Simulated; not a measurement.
# Na₃MoO₃F₃: the ⁹⁵Mo central transition at 9.4 and 18.8 T

Na₃MoO₃F₃ in the trigonal space group R3. The field gradients at the nuclei come from a PBEsol calculation by the program. ⁹⁵Mo has spin 5/2. Drawn is its central transition under fast spinning, to second order in the quadrupolar coupling, with 5.3 ppm of broadening; dotted lines mark the isotropic shift.

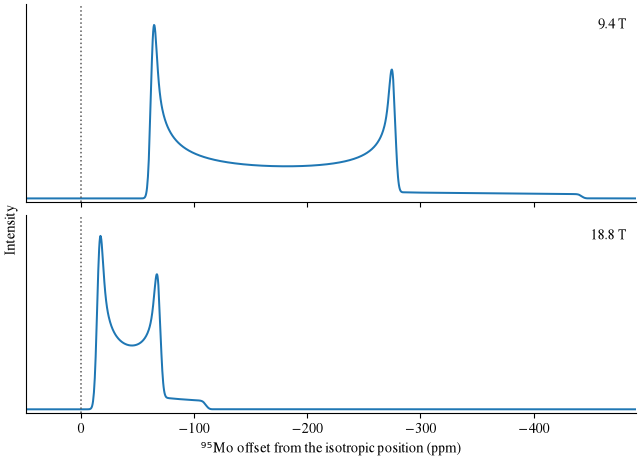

| site | neighbours | atoms in the computed cell | C_Q (MHz) | η |
| --- | --- | --- | --- | --- |
| Mo | three O at 1.76 Å | 1 | 4.50 | 0.00 |

The steps and horns of the line aren't separate sites; they belong to crystallites turned differently against the field. The second-order effect pulls the line to the right of its isotropic position, the centre of gravity of Mo by 176.9 ppm at 9.4 T and by 44.2 ppm at 18.8 T. In ppm it falls with the square of the field, so the width shrinks by the same factor, 4.0.

Cost of the run (SCF and fields at the nuclei, PBEsol, Na3MoO3F3, 10 atoms, k-mesh 4×4×4, cutoff 420 eV): 3.1 s of wall time on 4 threads of Arm Neoverse V1, shared host.
